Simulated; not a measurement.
# HCl: the best doping with holes

HCl in the tetragonal space group I4mm, a = 3.915 Å and c = 5.300 Å, at 300 K. The bands were computed in the unnamed code with PBEsol on 16 × 16 × 16 k-points. The curves assume rigid bands and one relaxation time τ for all carriers.

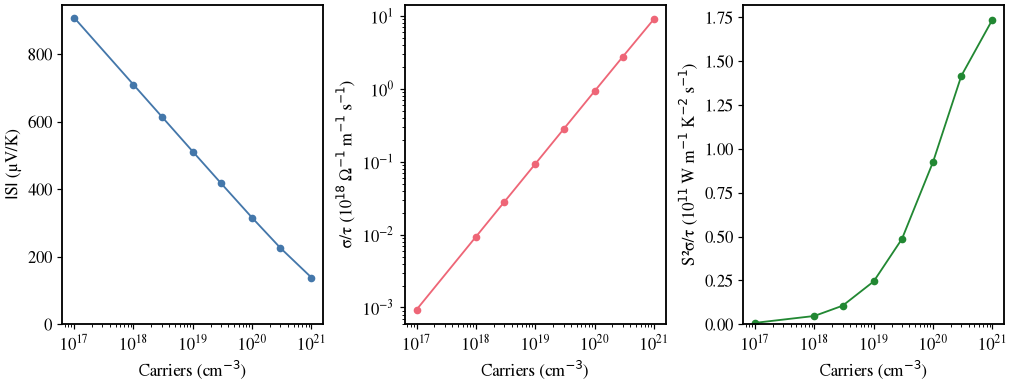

More holes conduct better but lower |S|; S²σ weighs the two. Here S²σ/τ still rises at 10²¹ cm⁻³, the heaviest doping shown, where |S| is 138 µV/K. To turn this into a power factor one needs τ, which these bands don't give: with τ = 10 fs it would be 17 µW cm⁻¹ K⁻². A crystal with so wide a gap can hardly be doped like this; the curves show what its bands alone would give. The structure is taken as given: this run doesn't tell whether it is the form that the compound takes at room conditions.

Measured cost of this study's runs, whether or not they are used above (unnamed code, PBEsol, HCl, 2 atoms, cutoff 420 eV), all on 2 threads of Arm Neoverse V2, shared host:

| run | k-mesh | dense mesh | runs | wall time |
| --- | --- | --- | --- | --- |
| SCF | 6×6×6 | – | 1 | 0.88 s |
| cell relaxation | 8×8×8 | – | 3 | 3.2 to 31 s each |
| SCF, dense-mesh levels and bands, from a saved state | 8×8×8 | 16×16×16 | 1 | 9.4 s |
| SCF and states at listed k-points, from a saved state | 8×8×8 | – | 1 | 4.2 s |
